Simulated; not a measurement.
## Molecular dynamics, with input and output: CH₄F₄MoO₂ (part 1 of 2)

The run: molecular dynamics of CH₄F₄MoO₂, SMILES C[O][Mo]([OH])([F])([F])([F])[F]. Method and program: RKS PBE/def2-SVP.

The geometry comes from this level: PBE0-D4/def2-TZVP. Figures and captions count atoms from 1; the log counts them from 0 in places.

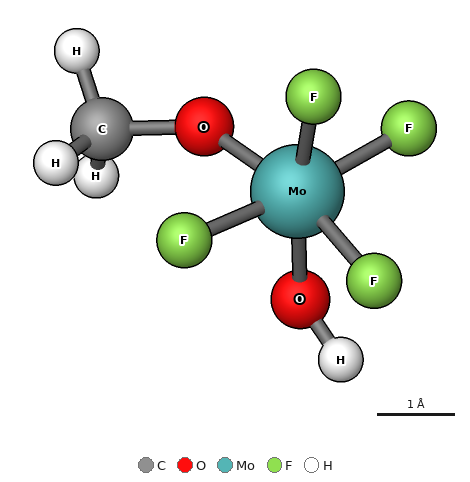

*The input geometry (ball-and-stick view, seen at a tilt). Sticks mark near contacts.*

Bond lengths as drawn: C–H 1.09 Å, C–O 1.40 Å, F–Mo 1.84 to 1.86 Å, H–O 0.96 Å and Mo–O 1.80 to 1.86 Å.

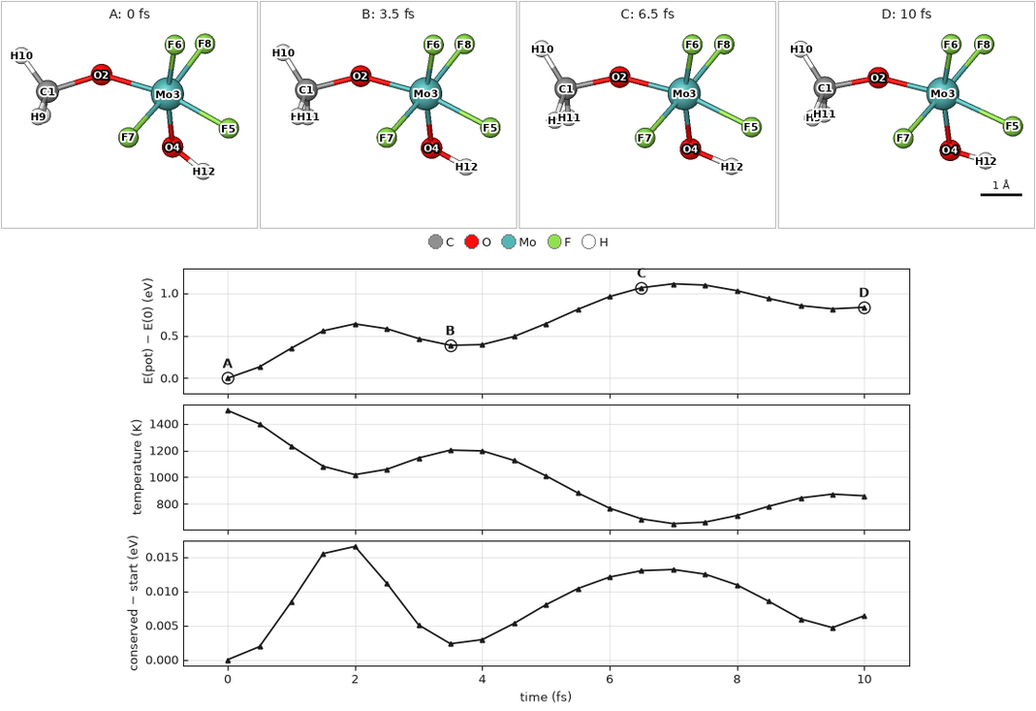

*Frames of the molecular dynamics (ball-and-stick, seen at a tilt) above the curves, on which the letters mark them.*

The trajectory kept here has 21 frames over 10 fs. The temperature starts at 1500 K, ranges from 653 to 1500 K and averages 795 K over the second half. The potential energy ends 0.832 eV above its first value. The conserved quantity stays within 0.017 eV. After an unweighted best fit of the last frame on the first, the root-mean-square displacement is 0.12 Å, and H12 has moved furthest (0.21 Å).

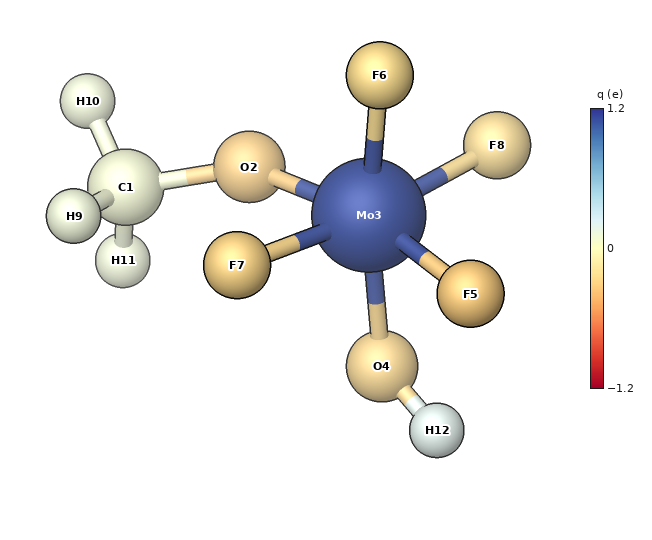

*Mulliken charges, as the colour of each atom (ball-and-stick view, seen at a tilt; atoms are numbered from 1 in the order of the input).*

By element: C +0.07, O −0.32 to −0.28, Mo +1.10, F −0.32 to −0.24 and H +0.10 to +0.20 e.

These pictures come from the run below.

## The input
```yaml
crystal:
  periodic: [false, false, false]
  atoms:
    - {symbol: C, position_ang: [0.858324, -1.762859, 0.498916]}
    - {symbol: O, position_ang: [0.089586, -0.621517, 0.736626]}
    - {symbol: Mo, position_ang: [-0.342136, 0.992031, 0.066631]}
    - {symbol: O, position_ang: [-1.341294, 0.164065, -1.270143]}
    - {symbol: F, position_ang: [-0.647373, 2.509676, -0.955017]}
    - {symbol: F, position_ang: [0.522772, 2.091402, 1.270306]}
    - {symbol: F, position_ang: [1.279568, 0.868259, -0.839324]}
    - {symbol: F, position_ang: [-1.813921, 1.221048, 1.145118]}
    - {symbol: H, position_ang: [1.749450, -1.471989, -0.065343]}
    - {symbol: H, position_ang: [1.137988, -2.204102, 1.456861]}
    - {symbol: H, position_ang: [0.263024, -2.473444, -0.080148]}
    - {symbol: H, position_ang: [-1.755997, 0.687421, -1.964484]}
basis:
  gaussian: {orbitals: def2-SVP}
hamiltonian: {xc: {name: PBE}}
md: {timestep: 0.5 fs, n_steps: 20, ensemble: nve, temperature: 1500, initial_velocities: maxwell_boltzmann, seed: 19}
```

Launch command:
```bash
dft run in.yaml --threads 4 --pin off --events-out ev --progress --plain --max-ram 66560MiB --backend cpu
```

## Output
```
Functional definition: PBE
  name "PBE"
  cite "Perdew, Burke & Ernzerhof, Phys. Rev. Lett. 77, 3865 (1996) doi:10.1103/PhysRevLett.77.3865"
  parent pbe
  parameter kappa = 0.804
  parameter beta = 0.06672455060314922
  exchange = pbe_x(kappa = kappa, mu = beta*pi^2/3)
  correlation = pbe_c(beta = beta)
1571 factors; their error is unknown
mean field evaluation 1: about -17877.9846 eV, gradient 1.1e2 eV
mean field evaluation 2: about -17565.3553 eV, gradient 3.4e2 eV
mean field evaluation 4: about -17894.1016 eV, gradient 4.9e1 eV
mean field evaluation 8: about -17898.5461 eV, gradient 1.3e0 eV
mean field evaluation 16: about -17898.4827 eV, gradient 2.1e-2 eV
mean field -17898.48269386 eV, -657.7571069721 hartree, gradient 1.5e-5 eV, S^2 0.000000; 0 other end points of the search recorded, 0 dependent functions left out
the calculation of the forces begins
reference -17898.48276804 eV, -657.7571096982 hartree; 38, 38 occupied and 111, 111 virtual orbitals, 1571 factors
md step     0: t =     0.00 fs  T =  1500.0 K  F+E_penalty+E_count = -17898.48269386 eV  E_kin = 1.938900 eV  conserved = -17896.54379388 eV  (37 SCF iters)
these checks for a lower state are left out or cut short: starts, cluster_reference, orbital_swaps, neighbouring_geometries, increment
1571 factors; their error is unknown
mean field evaluation 32: about -17898.3500 eV, gradient 1.5e-5 eV
mean field -17898.35003919 eV, -657.7522320028 hartree, gradient 1.5e-5 eV, S^2 0.000000; 0 other end points of the search recorded, 0 dependent functions left out
[... from here on the field's lines of each further geometry are left out, up to the last ...]
md step     1: t =     0.50 fs  T =  1398.9 K  F+E_penalty+E_count = -17898.35003919 eV  E_kin = 1.808155 eV  conserved = -17896.54188432 eV  (36 SCF iters)
md step     2: t =     1.00 fs  T =  1233.8 K  F+E_penalty+E_count = -17898.13012666 eV  E_kin = 1.594763 eV  conserved = -17896.53536321 eV  (36 SCF iters)
md step     3: t =     1.50 fs  T =  1081.8 K  F+E_penalty+E_count = -17897.92666451 eV  E_kin = 1.398349 eV  conserved = -17896.52831546 eV  (36 SCF iters)
md step     4: t =     2.00 fs  T =  1019.5 K  F+E_penalty+E_count = -17897.84507141 eV  E_kin = 1.317800 eV  conserved = -17896.52727117 eV  (35 SCF iters)
md step     5: t =     2.50 fs  T =  1059.2 K  F+E_penalty+E_count = -17897.90177608 eV  E_kin = 1.369135 eV  conserved = -17896.53264127 eV  (36 SCF iters)
md step     6: t =     3.00 fs  T =  1144.1 K  F+E_penalty+E_count = -17898.01759464 eV  E_kin = 1.478874 eV  conserved = -17896.53872063 eV  (36 SCF iters)
md step     7: t =     3.50 fs  T =  1203.1 K  F+E_penalty+E_count = -17898.09653698 eV  E_kin = 1.555070 eV  conserved = -17896.54146648 eV  (36 SCF iters)
md step     8: t =     4.00 fs  T =  1197.0 K  F+E_penalty+E_count = -17898.08810602 eV  E_kin = 1.547247 eV  conserved = -17896.54085875 eV  (36 SCF iters)
md step     9: t =     4.50 fs  T =  1125.4 K  F+E_penalty+E_count = -17897.99313758 eV  E_kin = 1.454639 eV  conserved = -17896.53849830 eV  (36 SCF iters)
md step    10: t =     5.00 fs  T =  1010.7 K  F+E_penalty+E_count = -17897.84220771 eV  E_kin = 1.306440 eV  conserved = -17896.53576803 eV  (36 SCF iters)
md step    11: t =     5.50 fs  T =   882.8 K  F+E_penalty+E_count = -17897.67448820 eV  E_kin = 1.141070 eV  conserved = -17896.53341811 eV  (36 SCF iters)
md step    12: t =     6.00 fs  T =   768.6 K  F+E_penalty+E_count = -17897.52523260 eV  E_kin = 0.993496 eV  conserved = -17896.53173610 eV  (36 SCF iters)
md step    13: t =     6.50 fs  T =   688.1 K  F+E_penalty+E_count = -17897.42029377 eV  E_kin = 0.889496 eV  conserved = -17896.53079790 eV  (36 SCF iters)
md step    14: t =     7.00 fs  T =   652.6 K  F+E_penalty+E_count = -17897.37420729 eV  E_kin = 0.843573 eV  conserved = -17896.53063447 eV  (36 SCF iters)
md step    15: t =     7.50 fs  T =   663.8 K  F+E_penalty+E_count = -17897.38934119 eV  E_kin = 0.858033 eV  conserved = -17896.53130774 eV  (37 SCF iters)
md step    16: t =     8.00 fs  T =   713.4 K  F+E_penalty+E_count = -17897.45499632 eV  E_kin = 0.922113 eV  conserved = -17896.53288345 eV  (36 SCF iters)
md step    17: t =     8.50 fs  T =   782.6 K  F+E_penalty+E_count = -17897.54691935 eV  E_kin = 1.011649 eV  conserved = -17896.53527026 eV  (37 SCF iters)
md step    18: t =     9.00 fs  T =   844.8 K  F+E_penalty+E_count = -17897.62987095 eV  E_kin = 1.092022 eV  conserved = -17896.53784860 eV  (37 SCF iters)
md step    19: t =     9.50 fs  T =   873.7 K  F+E_penalty+E_count = -17897.66851606 eV  E_kin = 1.129396 eV  conserved = -17896.53911983 eV  (37 SCF iters)
the calculation of the forces begins
reference -17897.65031851 eV, -657.7265177420 hartree; 38, 38 occupied and 111, 111 virtual orbitals, 1571 factors
1571 factors; their error is unknown
mean field evaluation 192: about -17897.6502 eV, gradient 2.3e-5 eV
mean field -17897.65024456 eV, -657.7265150247 hartree, gradient 1.8e-5 eV, S^2 0.000000; 1 other end points of the search recorded, 0 dependent functions left out
the calculation of the forces begins
reference -17897.65031851 eV, -657.7265177420 hartree; 38, 38 occupied and 111, 111 virtual orbitals, 1571 factors
md step    20: t =    10.00 fs  T =   861.0 K  F+E_penalty+E_count = -17897.65024456 eV  E_kin = 1.112868 eV  conserved = -17896.53737651 eV  (38 SCF iters)
Total energy: -17897.65031851 eV, -657.7265177420 hartree
Atom 0 at     0.835235    -1.745570     0.592326 Å, force     2.085391    -0.964493    -1.919045 eV/Å
Atom 1 at     0.143347    -0.592900     0.667100 Å, force    -0.441217    -1.440932     2.235045 eV/Å
Atom 2 at    -0.323746     0.959732     0.078088 Å, force    -1.313266     4.123349    -3.758040 eV/Å
Atom 3 at    -1.307333     0.195005    -1.357762 Å, force     2.142125    -2.589096     2.128400 eV/Å
Atom 4 at    -0.804197     2.604540    -0.938534 Å, force     0.751957    -1.368432     0.802887 eV/Å
Atom 5 at     0.488571     2.051796     1.284463 Å, force     1.047363     0.863205     0.820446 eV/Å
Atom 6 at     1.294839     0.804983    -0.849832 Å, force     0.435657     0.525582    -0.402634 eV/Å
Atom 7 at    -1.779716     1.318551     1.119190 Å, force    -1.240412    -0.389874     0.632638 eV/Å
Atom 8 at     1.806678    -1.503918    -0.073932 Å, force    -1.412781    -0.521556     1.326564 eV/Å
Atom 9 at     1.102038    -2.122582     1.617525 Å, force    -0.184943    -0.106272    -0.601650 eV/Å
Atom 10 at     0.183875    -2.383823    -0.063926 Å, force     0.488768    -0.588969     0.614346 eV/Å
Atom 11 at    -1.898005     0.784824    -1.732968 Å, force    -2.358643     2.457486    -1.878958 eV/Å
Dipole moment:     0.094200    -1.104283     0.126571 e Å
```

## Trajectory as extended XYZ (Å, eV, eV/Å), 21 frames, from step=0 to step=20
```
12
Properties=species:S:1:pos:R:3:forces:R:3 step=0 time_fs=0.0 energy=-17898.48269 temperature=1500.0
C     0.8583   -1.7629    0.4989   -0.2332   0.2844   0.1473
O     0.0896   -0.6215    0.7366    0.1686  -0.8671   0.4523
Mo   -0.3421    0.9920    0.0666   -0.0568   0.5181  -0.0274
O    -1.3413    0.1641   -1.2701   -0.1303  -0.7887  -0.0885
F    -0.6474    2.5097   -0.9550   -0.1336   0.5866  -0.3583
F     0.5228    2.0914    1.2703    0.3809   0.4411   0.5094
F     1.2796    0.8683   -0.8393    0.6050  -0.0713  -0.3787
F    -1.8139    1.2210    1.1451   -0.6628   0.0976   0.4314
H     1.7494   -1.4720   -0.0653    0.4958   0.1396  -0.3186
H     1.1380   -2.2041    1.4569    0.1844  -0.2973   0.4992
H     0.2630   -2.4734   -0.0801   -0.2866  -0.4262  -0.3153
H    -1.7560    0.6874   -1.9645   -0.3314   0.3831  -0.5528
12
Properties=species:S:1:pos:R:3:forces:R:3 step=1 time_fs=0.5 energy=-17898.35004 temperature=1398.9
C     0.8592   -1.7621    0.5041   -1.1190   0.3381   0.4944
O     0.0922   -0.6187    0.7312    0.1104  -0.8047   0.6015
Mo   -0.3411    0.9899    0.0676   -0.1171   0.7328  -0.2875
O    -1.3395    0.1670   -1.2755    0.8242  -1.9255   1.4451
F    -0.6555    2.5147   -0.9544   -0.0790   0.4312  -0.2585
F     0.5202    2.0885    1.2701    0.4323   0.4855   0.5508
F     1.2795    0.8649   -0.8393    0.6185  -0.0337  -0.3994
F    -1.8109    1.2260    1.1430   -0.7345   0.0787   0.4687
H     1.7183   -1.4827   -0.0522    1.5609   0.4775  -0.9341
H     1.1354   -2.1847    1.4598    0.2403  -0.5304   0.7720
H     0.2592   -2.4439   -0.0857   -0.4486  -0.7870  -0.3957
H    -1.7543    0.6782   -1.9295   -1.2884   1.5374  -2.0573
12
Properties=species:S:1:pos:R:3:forces:R:3 step=2 time_fs=1.0 energy=-17898.13013 temperature=1233.8
C     0.8599   -1.7613    0.5095   -2.0456   0.2972   0.8925
O     0.0949   -0.6160    0.7258    0.0610  -0.7529   0.7497
Mo   -0.3400    0.9878    0.0686   -0.1795   0.9520  -0.5511
O    -1.3377    0.1697   -1.2806    1.8145  -3.0587   2.8557
F    -0.6636    2.5198   -0.9539   -0.0252   0.2819  -0.1624
F     0.5177    2.0857    1.2699    0.4838   0.5302   0.5928
F     1.2796    0.8615   -0.8393    0.6309   0.0032  -0.4182
F    -1.8080    1.2309    1.1410   -0.8047   0.0596   0.5050
H     1.6910   -1.4922   -0.0412    2.6344   0.8143  -1.5766
H     1.1334   -2.1666    1.4646    0.2796  -0.7265   0.9840
H     0.2544   -2.4163   -0.0922   -0.5689  -1.0860  -0.4363
H    -1.7557    0.6727   -1.8994   -2.2806   2.6854  -3.4351
12
Properties=species:S:1:pos:R:3:forces:R:3 step=3 time_fs=1.5 energy=-17897.92666 temperature=1081.8
C     0.8601   -1.7604    0.5150   -2.8229   0.2022   1.2212
O     0.0976   -0.6134    0.7205    0.0225  -0.7183   0.8972
Mo   -0.3390    0.9858    0.0696   -0.2450   1.1760  -0.8173
O    -1.3355    0.1719   -1.2853    2.4844  -3.7779   3.6456
F    -0.6717    2.5250   -0.9533    0.0276   0.1423  -0.0712
F     0.5152    2.0830    1.2699    0.5358   0.5761   0.6357
F     1.2797    0.8582   -0.8394    0.6437   0.0393  -0.4354
F    -1.8052    1.2358    1.1391   -0.8740   0.0409   0.5415
H     1.6699   -1.4997   -0.0341    3.5104   1.0812  -2.1119
H     1.1320   -2.1502    1.4718    0.2953  -0.8718   1.1035
H     0.2481   -2.3912   -0.0998   -0.6255  -1.3036  -0.4189
H    -1.7626    0.6736   -1.8775   -2.9522   3.4137  -4.1900
12
Properties=species:S:1:pos:R:3:forces:R:3 step=4 time_fs=2.0 energy=-17897.84507 temperature=1019.5
C     0.8598   -1.7595    0.5207   -3.2369   0.1148   1.3334
O     0.1003   -0.6110    0.7154   -0.0044  -0.7057   1.0441
Mo   -0.3379    0.9837    0.0706   -0.3155   1.4040  -1.0844
O    -1.3330    0.1736   -1.2894    2.4959  -3.7307   3.4750
F    -0.6798    2.5301   -0.9528    0.0791   0.0145   0.0142
F     0.5128    2.0804    1.2699    0.5885   0.6236   0.6794
F     1.2799    0.8548   -0.8395    0.6579   0.0740  -0.4513
F    -1.8025    1.2408    1.1372   -0.9428   0.0228   0.5785
H     1.6572   -1.5047   -0.0319    3.9660   1.2058  -2.3822
H     1.1314   -2.1358    1.4816    0.2830  -0.9589   1.1106
H     0.2404   -2.3693   -0.1083   -0.6054  -1.4323  -0.3341
H    -1.7765    0.6827   -1.8657   -2.9654   3.3681  -3.9835
12
Properties=species:S:1:pos:R:3:forces:R:3 step=5 time_fs=2.5 energy=-17897.90178 temperature=1059.2
C     0.8588   -1.7585    0.5267   -3.1602   0.0814   1.1316
O     0.1030   -0.6086    0.7104   -0.0198  -0.7180   1.1898
Mo   -0.3369    0.9817    0.0715   -0.3924   1.6353  -1.3508
O    -1.3301    0.1746   -1.2930    1.8181  -2.9334   2.4783
F    -0.6879    2.5353   -0.9522    0.1293  -0.1011   0.0936
F     0.5105    2.0778    1.2700    0.6416   0.6722   0.7233
F     1.2802    0.8515   -0.8397    0.6734   0.1071  -0.4657
F    -1.7999    1.2457    1.1354   -1.0103   0.0054   0.6159
H     1.6540   -1.5068   -0.0355    3.8737   1.1502  -2.2840
H     1.1314   -2.1238    1.4940    0.2421  -0.9875   1.0012
H     0.2312   -2.3508   -0.1177   -0.5078  -1.4770  -0.1836
H    -1.7976    0.6999   -1.8634   -2.2876   2.5654  -2.9496
```

Run time: the run behind this (12 atoms in its input) took 39 s of wall time on 4 threads of AMD EPYC 7R13. The host was shared with other jobs. The program was a development build.
